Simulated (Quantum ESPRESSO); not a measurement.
# How the atoms sit in LiScMo₃O₈

LiScMo₃O₈ in the trigonal space group P3m1, with a = 5.696 Å and c = 4.948 Å. This is the relaxed structure, by PBEsol in Quantum ESPRESSO.

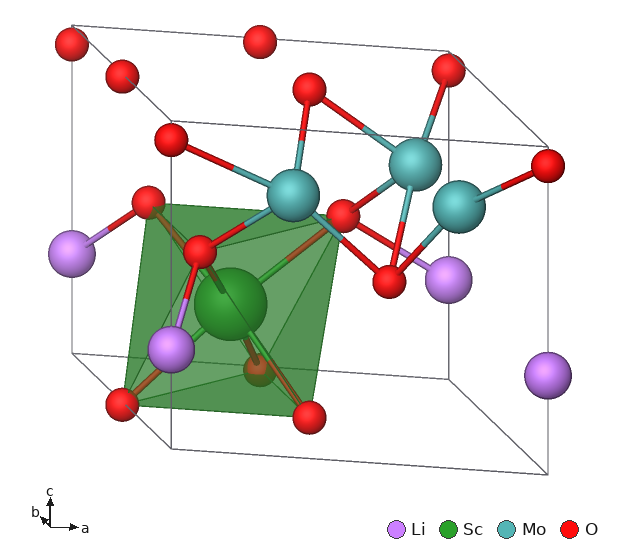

The Sc atoms sit inside the shaded polyhedra. Thin lines mark the conventional cell. Atoms beyond the cell are drawn where they complete the neighbours of those inside.

Around each Li lie four O, one at 1.79 Å and three at 1.92 Å. Each Sc has six O neighbours, 2.09–2.16 Å away, at the corners of an octahedron. Each Mo has six O neighbours, 1.97–2.08 Å away, at the corners of a distorted octahedron. No two ScO₆ octahedra have an atom in common. The MoO₆ octahedra share edges with one another. The bonds link all atoms into one three-dimensional net.

With 1 formula unit in a cell of 139.0 Å³ the density is 5.59 g/cm³.

The run (Quantum ESPRESSO's pw.x, cell relaxation, PBEsol, LiScMo3O8, 13 atoms, k-mesh 6×6×6, cutoff 612.3 eV) took 10 min on 8 MPI ranks of Intel Xeon Platinum 8375C at 2.90GHz (Ice Lake), shared host.

[This study's Quantum ESPRESSO runs used version 7.5.]
